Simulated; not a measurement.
# Angle-resolved view of the (100) face of fcc Ag (8-atom slab), part 2 of 3

Aim: the bands that angle-resolved photoemission would see on the (100) face of fcc Ag (8-atom slab), and the vacuum level. Spin–orbit coupling is left out of the bands unless a step names it.

What experiments report for this system:
- Work function, bare Ag(001) substrate: 4.36 eV (photoemission secondary electron cut-off; sputtered and annealed single crystal in UHV). “Tunable Energy Level Alignment in the Multilayers of Carboxylic Acids on Silver”, 2022, arxiv:2204.02141.
- Work function, clean Ag(100): 4.64 eV (photoelectric measurement; bulk Ag crystal face, literature value; Literature value quoted for comparison with 3D Ag islands). Quoted in “Spatial inhomogeneity and temporal dynamics of a 2D electron gas in interaction with a 2D adatom gas”, 2017, pmc:5587567.
- Work function, clean Ag(100) surface: 4.38 eV (synchrotron photoelectron spectroscopy, secondary electron cut-off; sputtered and annealed single crystal in UHV). “Robust Dipolar Layers between Organic Semiconductors and Silver for Energy-Level Alignment”, 2023, arxiv:2312.08233.

DFT, PBEsol, plane-wave PAW, default files, scalar-relativistic.

So far, work function, upper face (eV): step 2 (relaxing the atoms) 4.38.

## 3. Bands by layer

The main run: bands along the zone's path, each state's share in the top and middle regions, the DOS and the planar potential.

File input.yaml:

```yaml
crystal:
  lattice:
    - [2.8888847545, 0.0, 0.0]
    - [-2.8888847545, 2.8888847545, 0.0]
    - [0.0, 0.0, 27.29925]
  atoms:
    - { symbol: Ag, position: [1.0, 1.0, 0.7559012459] }
    - { symbol: Ag, position: [1.0, 0.5, 0.6840266098] }
    - { symbol: Ag, position: [1.0, 1.0, 0.6105408657] }
    - { symbol: Ag, position: [1.0, 0.5, 0.537414032] }
    - { symbol: Ag, position: [1.0, 1.0, 0.462585968] }
    - { symbol: Ag, position: [1.0, 0.5, 0.3894591343] }
    - { symbol: Ag, position: [1.0, 1.0, 0.3159733902] }
    - { symbol: Ag, position: [1.0, 0.5, 0.2440987541] }
kpoints:
  mp_grid: { grid: [18, 18, 1] }
scf:
  occupations: { method: fermi_dirac, width: 0.05 }
  n_extra_bands: 9
hamiltonian:
  xc: pbesol
  pseudopotentials: { kind: paw }
output:
  forces: true
  write_potential: true
  volumetric_format: []
  efg: { contact_densities: true }
  dos:
    projected: true
    de: 0.05
    e_range: [-30, 12]
    method: { smearing: { sigma: 0.15, scheme: gaussian } }
  eigenstates:
    kpoints:
      - [0.5, 0.0, 0.0]
      - [0.45833333, 0.0, 0.0]
      - [0.41666667, 0.0, 0.0]
      - [0.375, 0.0, 0.0]
      - [0.33333333, 0.0, 0.0]
      - [0.29166667, 0.0, 0.0]
      # [... 29 more points ...]
      - [0.05555556, 0.05555556, 0.0]
      - [0.02777778, 0.02777778, 0.0]
    e_range: [-8.0, 4.0]
    unfold:
      supercell_matrix: [[1, 0, 0], [0, 1, 0], [0, 0, 1]]
      layers:
        axis: 3
        edges: [0.097575, 0.352716, 0.391382, 0.608618, 0.647283, 0.902424]
```

Command:

```bash
dft run input.yaml --threads 4 --pin off --max-ram 12288MiB --backend cpu --events-out ev --progress --plain --runs-dir out
```

Numbers of over 12 decimals in the logs are rounded to 6 here.

The program printed:

```text
[...]
Ag: output.efg is read without spin–orbit coupling, which moves field gradients at and beside such atoms by some per cent and up to a factor of two; PAW files take it under magnetization.noncollinear and magnetization.spin_orbit
[...]
Crystal: 8 atoms, lattice volume = 227.830 Å³
Basis set: ecut = 420 eV, 4423 PW (Γ), exchange–correlation on 40×60×384 points (8 copies of the dense FFT grid, shifted against one another)
Bands: 85, of which v1, the nominal top of the filled ones, is band 76 counted from 1 (75 counted from 0)
Symmetry: 16 space group operations
[...]
k-points: 55 of 324
[...]
SCF iter   1: F=—  HF=-60176.854773 eV  |F-HF|=—  |Δ(HF+E_count)|=         —  Δρ=7.79e-3  dr2=2.79e-1  ethr=1.77e-3  ⟨swp⟩=6.2  Hψ=17377  notcnv=0  defer=20
[...]
SCF iter   8: F=-60176.816684 eV  HF=-60176.816684 eV  |F-HF|=1.00e-8  |Δ(HF+E_count)|=   1.06e-7  Δρ=2.52e-6  dr2=2.25e-8  ethr=6.58e-11  ⟨swp⟩=14.5  Hψ=38667  notcnv=0
SCF 1 converged in 8 iterations: F = -60176.816684 eV  dr2 = 2.25e-8
[...]
NSCF: frozen V_eff on 37 k-points
[...]
SCF converged after 8 iterations
Free energy (F): -60176.816684 eV
[...]
Internal energy: -60176.798358 eV  (E = F + TS)
E sigma→0 (E₀):  -60176.807521 eV
Entropy (-TS):   -0.018326 eV (-2.291 meV/atom)
Fermi energy:    8.572488 eV
[...]
--- Forces (eV/Å), atoms counted from 1 ---
  atom   1  Ag     0.00000000     0.00000000     0.00901662
  atom   2  Ag     0.00000000     0.00000000     0.00164624
  atom   3  Ag     0.00000000     0.00000000     0.01493065
  atom   4  Ag     0.00000000    -0.00000000    -0.15553257
  atom   5  Ag     0.00000000    -0.00000000     0.15553257
  atom   6  Ag     0.00000000     0.00000000    -0.01493065
  atom   7  Ag    -0.00000000     0.00000000    -0.00164624
  atom   8  Ag    -0.00000000     0.00000000    -0.00901662
  max |Σ_I F_I| component: 1.91e-17 eV/Å
--- PAW observables at the nuclei: V_zz in 10²¹ V/m², potentials from the cell's mean, atoms counted from 1 ---
  atom   1  Ag V_zz =    +4.489701   η = 0.0000   by run symmetry: allowed
            electrostatic potential = -7473.914450 V   contact ρ = 947003.029850 e/Å³
  atom   2  Ag V_zz =    -0.823231   η = 0.0000   by run symmetry: allowed
            electrostatic potential = -7473.620968 V   contact ρ = 946999.647149 e/Å³
  atom   3  Ag V_zz =    +0.107911   η = 0.0000   by run symmetry: allowed
            electrostatic potential = -7473.645885 V   contact ρ = 947000.927973 e/Å³
  atom   4  Ag V_zz =    -0.063526   η = 0.0000   by run symmetry: allowed
            electrostatic potential = -7473.652663 V   contact ρ = 947000.942910 e/Å³
  atom   5  Ag V_zz =    -0.063526   η = 0.0000   by run symmetry: allowed
            electrostatic potential = -7473.652663 V   contact ρ = 947000.942910 e/Å³
  atom   6  Ag V_zz =    +0.107911   η = 0.0000   by run symmetry: allowed
            electrostatic potential = -7473.645885 V   contact ρ = 947000.927973 e/Å³
  atom   7  Ag V_zz =    -0.823231   η = 0.0000   by run symmetry: allowed
            electrostatic potential = -7473.620968 V   contact ρ = 946999.647149 e/Å³
  atom   8  Ag V_zz =    +4.489701   η = 0.0000   by run symmetry: allowed
            electrostatic potential = -7473.914450 V   contact ρ = 947003.029850 e/Å³
--- Band table (eV; the first three rows and the last of 55) ---
  k-point 0: bands = [... 72 lower, 5.6419, 5.6523, 5.6523, 5.8181, 5.8181, 6.6200, 8.0884, 9.4464, ... 5 higher]
  k-point 1: bands = [... 72 lower, 5.5994, 5.6148, 5.6944, 5.7365, 5.8174, 6.7780, 8.2192, 9.5692, ... 5 higher]
  k-point 2: bands = [... 72 lower, 5.5517, 5.6065, 5.7411, 5.8028, 5.9431, 7.1349, 8.5604, 9.9091, ... 5 higher]
  k-point 54: bands = [... 72 lower, 10.2899, 10.2899, 11.1085, 11.1085, 12.2963, 12.2963, 13.6232, 13.6232, ... 5 higher]
```

Run time: 29 s. Hardware: 4 threads of Arm Neoverse V1, shared host; peak memory 1.2 GiB.

Numbers from this step:

| Quantity | Value |
| --- | --- |
| free energy | -60176.8167 eV |
| energy at zero smearing | -60176.8075 eV |
| smearing term TS | 0.01833 eV |
| Fermi energy | 8.572 eV |
| zero of energy | Fermi level |
| share of occupied states in no projected shell | 0.0113 of the occupied states in the window |
| DOS at the Fermi level | 2.264 states/eV/cell |
| work function, upper face | 4.374 eV |
| work function, lower face | 4.374 eV |

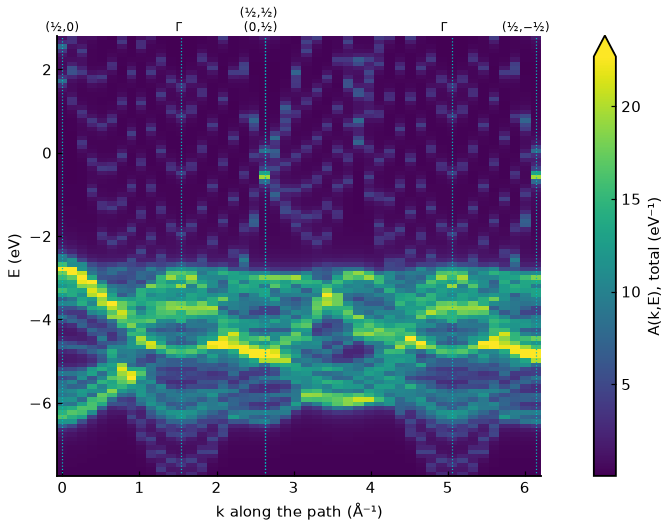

A(k,E), total over k along the path and E. Zero: Fermi level.

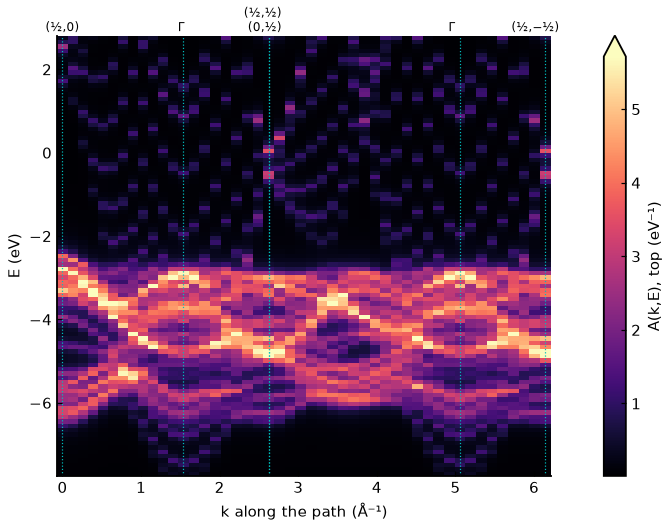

A(k,E), top over k along the path and E. Zero: Fermi level.

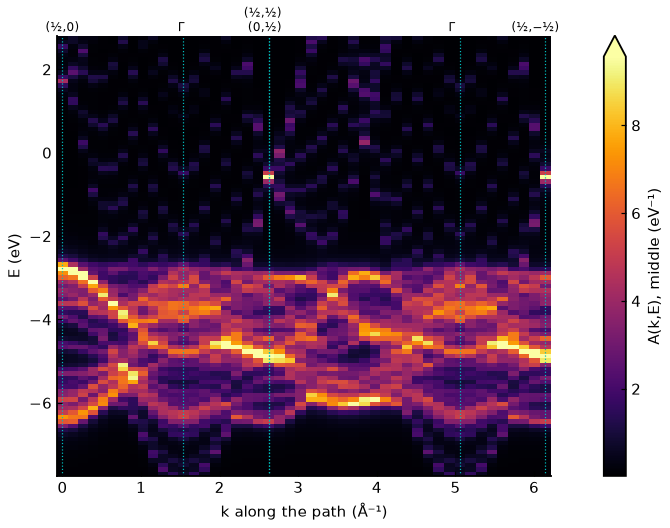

A(k,E), middle over k along the path and E. Zero: Fermi level.

Peaks of A(k,E) at the labelled points: for each region the eleven nearest the zero at most, each over 6 % of that point's highest, and the highest may be left out; weight and spread sum the levels within three half widths or 0.3 eV, so near peaks share levels. Peaks of the spectral function, the first 40 of 159 rows:

```
point  weight on  E (eV)  A (1/eV)  weight near the peak  rms spread of levels (eV)
(½,0)      total   -5.28     9.302                     4                       0.14
(½,0)      total   -4.62     8.611                     2                          0
(½,0)      total   -3.96      9.19                     2                          0
(½,0)      total   -3.64     10.26                     4                      0.126
(½,0)      total   -3.34     15.95                     8                      0.178
(½,0)      total   -3.14     14.23                    10                      0.197
(½,0)      total      -3     15.36                    12                      0.144
(½,0)      total   -2.78      28.8                    12                      0.148
(½,0)      total    -2.5     10.99                     8                      0.115
(½,0)      total    1.72     8.071                     2                          0
(½,0)      total    2.54     8.074                     2                          0
(½,0)        top   -5.28     2.364                 1.267                      0.136
(½,0)        top   -4.62     1.935                 0.443                          0
(½,0)        top   -3.96     2.686                 0.605                          0
(½,0)        top   -3.62     1.857                 0.928                      0.116
(½,0)        top   -3.32     5.151                 2.068                      0.101
(½,0)        top   -3.14     4.429                 2.786                      0.181
(½,0)        top      -3     3.381                  2.44                       0.15
(½,0)        top    -2.8     5.833                 2.718                      0.178
(½,0)        top    -2.5     4.481                     2                      0.146
(½,0)        top    1.72     1.266                 0.309                          0
(½,0)        top    2.54     2.552                 0.636                          0
(½,0)     middle   -5.94     5.558                 2.311                      0.138
(½,0)     middle   -5.76     4.094                 2.078                      0.136
(½,0)     middle   -5.28      3.51                 1.048                       0.12
(½,0)     middle   -4.62     3.082                 0.716                          0
(½,0)     middle   -3.96     3.261                 0.699                          0
(½,0)     middle   -3.64     4.749                 1.571                       0.12
(½,0)     middle   -3.36     4.095                 2.326                      0.186
(½,0)     middle   -2.98     6.226                 5.077                      0.126
(½,0)     middle   -2.76     13.26                 4.707                      0.098
(½,0)     middle    1.72     4.255                 1.063                          0
(½,0)     middle    2.54     1.678                 0.407                          0
    Γ      total      -4     15.43                     8                      0.126
    Γ      total   -3.74     19.51                    11                      0.165
    Γ      total    -3.6      17.8                     8                      0.118
    Γ      total   -3.42     10.44                     8                      0.173
    Γ      total   -3.22     19.81                    10                      0.165
    Γ      total   -2.94     19.66                    11                      0.174
    Γ      total   -2.78     12.08                     7                      0.102
```

The DOS has structure finer than the step of the table below, so its rows give means over 1 eV, whole bins alone (the curve runs from -9.68 to 5.22 eV). Peaks (eV: height): total -5.9: 21.8, -4.6: 29.2, -3.0: 28.8; Ag 4d -4.6: 28.0, -3.0: 28.1; Ag 5s -6.1: 2.76, -0.5: 1.59, 0.6: 1.38, 3.1: 1.31; Ag 5p* 1.1: 1.13, 1.8: 1.56, 3.1: 1.60, 4.7: 2.61.

* holds the states left over by the projection beside any projected weight of its own. Table of DOS by E, zero at the Fermi level; means over each step; values in states/eV/cell:

```
E (eV)  total   Ag 4d  Ag 5s  Ag 5p*
    -9      0       0      0       0
    -8  0.118  5.6e-4  0.117  6.6e-4
    -7   1.10   0.256  0.831  0.0100
    -6   16.9    14.5   2.22  0.0931
    -5   21.7    20.7  0.819   0.183
    -4   23.6    22.7  0.672   0.192
    -3   19.8    19.1  0.586  0.0729
    -2   1.92   0.886  0.952  0.0803
    -1   1.95   0.522   1.19   0.231
     0   2.17   0.354   1.26   0.554
     1   2.31   0.243   1.16   0.904
     2   2.25   0.142  0.843    1.27
     3   2.42   0.120  0.950    1.35
     4   2.56   0.102  0.955    1.50
```

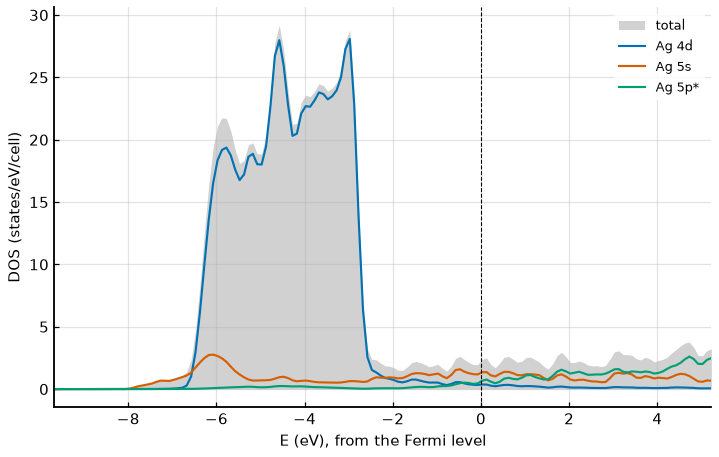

DOS, plotted against E.

Sums over each group's atoms; a table of it gives point samples, which can step over narrow peaks. Table of DOS of the group by E, zero at the Fermi level; 7 of 10 lines; values in states/eV:

```
E (eV)  other layers: Ag 4d  middle: Ag 4d  layer 1: Ag 4d  layer 2: Ag 4d  layer 3: Ag 4d  other layers: Ag 5s  middle: Ag 5s
    -8               3.1e-5              0          1.2e-5          1.4e-5          5.6e-6               0.0115         0.0173
    -6                 6.43           4.80           0.738            2.80            2.89                0.941          0.780
    -4                 8.46           5.55            3.83            1.88            2.75                0.246          0.172
    -2                0.279          0.190          0.0795           0.105          0.0946                0.358          0.204
     0                0.128         0.0912          0.0308          0.0510          0.0464                0.507          0.243
     2               0.0534         0.0405          0.0128          0.0195          0.0211                0.324          0.221
     4               0.0324         0.0188          0.0121          0.0104         0.00991                0.360          0.162
```

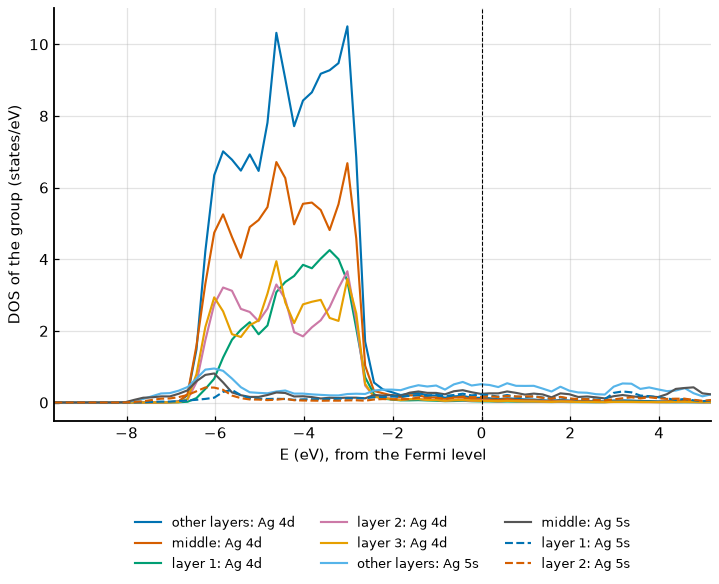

DOS of the group, plotted against E.

This run's widths, added to any smearing of the DOS itself: Gaussian 0.1 eV, Lorentzian 0.2 eV plus 0.08 an eV of depth. Table of intensity by binding energy, zero at the Fermi level; values in % of the maximum within 13 eV:

```
binding energy (eV)  21.2 eV  100 eV  1486.7 eV  5950 eV
                 -1     1.23    1.23       1.27     1.41
                  0     2.79    3.45       3.22     5.36
                  1     5.66    6.77       6.42     9.98
                  2     12.7    13.3       13.4     16.1
                  3     90.3    88.1       91.3     91.8
                  4     96.8    95.8       97.4     97.9
                  5     82.4    78.2       84.5     86.2
                  6     56.1    51.9       59.3     64.2
                  7     10.5    10.2       11.3     13.8
                  8     3.56    3.49       3.80     4.49
                  9     1.89    1.82       1.97     2.18
```

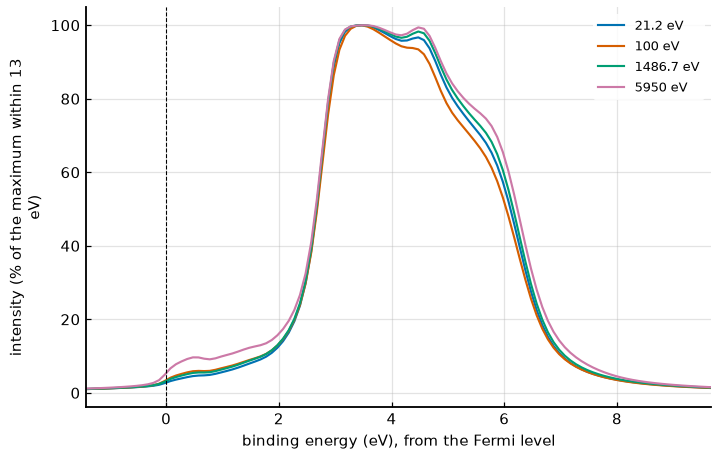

Intensity, plotted against binding energy.

Maxima picked by a test of local sharpness, so broad peaks and shoulders can be missing; peaks within 0.45 eV of a curve's cut are left out. Valence peaks, by row:

```
photon energy (eV)  binding energy (eV)  height (% of the maximum within 13 eV)  main shell  its share (%)
              21.2                 4.45                                   96.71       Ag 4d          99.93
              21.2                 3.45                                     100       Ag 4d          99.95
               100                 3.45                                     100       Ag 4d          99.21
              1487                  4.5                                   98.34       Ag 4d          99.43
              1487                  3.5                                     100       Ag 4d          99.58
              5950                  4.5                                   99.49       Ag 4d          96.69
              5950                 3.55                                     100       Ag 4d          97.55
              5950                  0.5                                   9.713       Ag 5s          51.02
```

The planar mean, electrostatic potential oscillates, so the rows of the table below give means over windows of 1.99 Å about each position, cut where the curve ends. Its maxima inside the range that stand out by 2 % of the span (Å: eV): 7.7: -1.54, 9.7: -1.17, 11.7: -1.24, 13.6: -0.777, 15.6: -1.24, 17.6: -1.17, 19.6: -1.54. Its minima: 6.7: -10.3, 8.7: -10.4, 10.7: -10.4, 12.7: -10.4, 14.6: -10.4, 16.6: -10.4, 18.6: -10.4, 20.6: -10.3.

From the Fermi level. Planar mean, electrostatic potential against z; means over each step:

```
z (Å)  planar mean, electrostatic potential (eV)
 0.99                                       4.37
 2.98                                       4.37
 4.97                                       3.02
 6.96                                      -6.14
 8.95                                      -6.21
10.94                                      -6.20
12.93                                      -6.06
14.92                                      -6.19
16.91                                      -6.18
18.90                                      -6.32
20.89                                      -5.28
22.88                                       4.08
24.87                                       4.37
26.86                                       4.37
```

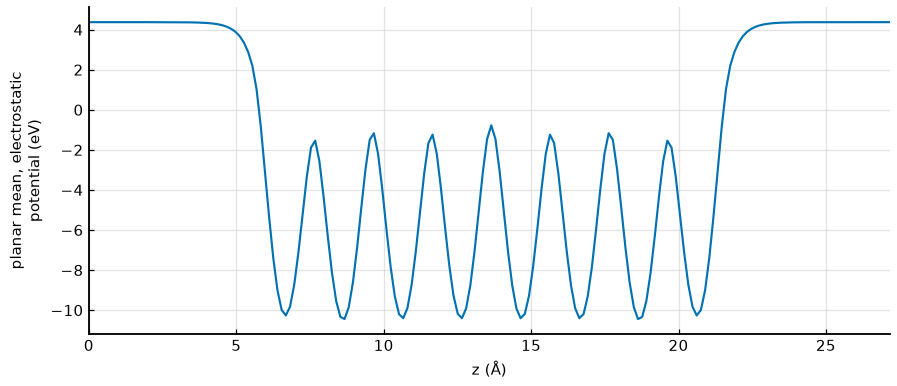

Planar mean, electrostatic potential against z.

Shapes are the site's partial DOS without matrix elements, which overweights lines from ligand s bands. Table of intensity, Ag L-beta2 by emission energy less the core level's binding energy, zero at the Fermi level; read off at these points:

```
emission energy less the core level's binding energy (eV)  intensity, Ag L-beta2 (% of the unpolarised maximum)
                                                     -9.0                                                  13.7
                                                     -8.0                                                  22.7
                                                     -7.0                                                  40.8
                                                     -6.0                                                  68.9
                                                     -5.0                                                  92.9
                                                     -4.2                                                 100.0
                                                     -4.0                                                  99.5
                                                     -3.0                                                  81.2
                                                     -2.0                                                  48.7
                                                     -1.0                                                  26.9
                                                      0.0                                                  16.1
                                                      1.0                                                  10.3
```

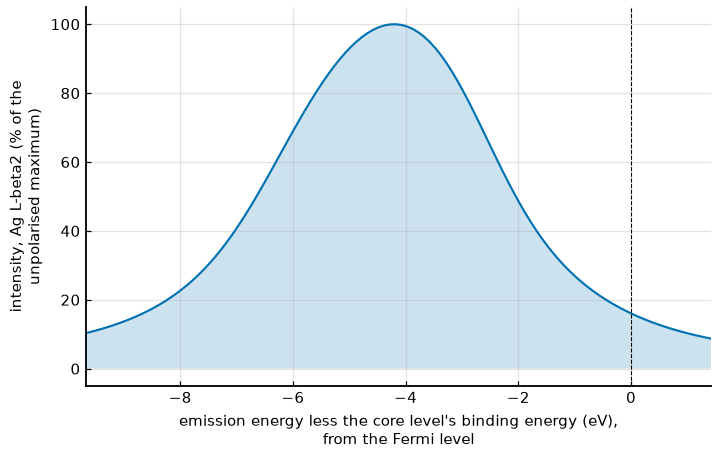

Intensity, Ag L-beta2, plotted against emission energy less the core level's binding energy.

(Continued in part 3 of 3.)

[Logs are printed without paths, hosts, clocks, repeated set-up lines and the standing remarks that a program may print on its own settings, such as how far it seeks lower states.]

[Hosts, paths, dates, database ids (printed as entryN), source tags and the programs' standing remarks are cut or masked in the printed files.]

[Maps of the electrostatic potential energy from the program leave out the sawtooth potential of an applied field or a dipole correction, so their vacuum need not be flat; work functions include it.]
